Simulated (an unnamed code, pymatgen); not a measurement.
# Which functional gets the lattice constants of V₃Sn right?

V₃Sn (space group P6₃/mmc, No. 194), with a = 5.694 Å and c = 4.555 Å, as measured (Annales de Chimie 1971, 241 (1971)). The cell and the atoms were relaxed at zero pressure with six functionals in the unnamed code.

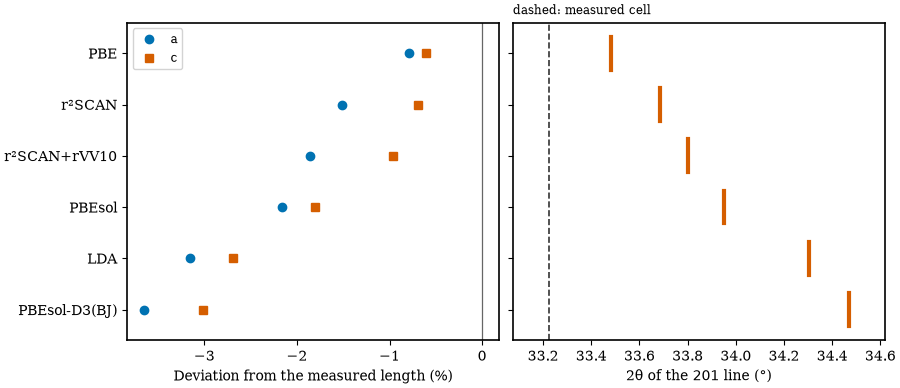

The volume deviates by −10.0 % with PBEsol-D3(BJ), the smallest cell, to −2.2 % with PBE, the largest. LDA, PBEsol and PBE follow in their usual order: LDA binds most strongly, PBE least. The dispersion correction in PBEsol-D3(BJ) makes the cell's volume 4.2 % smaller than with PBEsol alone. Only with r²SCAN+rVV10 and r²SCAN does a magnetic moment remain. The spins were started parallel; another magnetic order, which wasn't tried, would change the cell. In a powder pattern that matters: with X-rays of 1.2398 Å the (201) line stands at 33.22° for the measured cell and between 33.48° and 34.47° for the computed ones. The computed cells leave out thermal expansion and zero-point motion, which usually make a real cell slightly larger; the temperature of the measurement isn't recorded.

| functional | a (Å) | c (Å) | volume (%) |
| --- | --- | --- | --- |
| measured | 5.694 | 4.555 |  |
| PBEsol-D3(BJ) | 5.486 | 4.418 | −10.0 |
| LDA | 5.514 | 4.432 | −8.7 |
| PBEsol | 5.571 | 4.473 | −6.0 |
| r²SCAN+rVV10 | 5.588 | 4.511 | −4.6 |
| r²SCAN | 5.608 | 4.524 | −3.7 |
| PBE | 5.649 | 4.527 | −2.2 |

What the underlying runs cost (V3Sn), all on 8 threads of Arm Neoverse V2, shared host:

| program | run | level | atoms | k-mesh | cutoff | wall time |
| --- | --- | --- | --- | --- | --- | --- |
| pymatgen | X-ray powder pattern | – | – | – | – | 1.6 s |
| unnamed code | cell relaxation | PBEsol, spin-polarised | 8 | 7×7×7 | 420 eV | 41 s |
| unnamed code | cell relaxation | PBE, spin-polarised | 8 | 7×7×7 | 420 eV | 33 s |
| unnamed code | cell relaxation | LDA, spin-polarised | 8 | 7×7×7 | 420 eV | 43 s |
| unnamed code | cell relaxation | r2SCAN, spin-polarised | 8 | 7×7×7 | 500 eV | 74 s |
| unnamed code | cell relaxation | r2SCAN+rVV10, spin-polarised | 8 | 7×7×7 | 500 eV | 91 s |
| unnamed code | cell relaxation | PBEsol-D3(BJ), spin-polarised | 8 | 7×7×7 | 420 eV | 43 s |
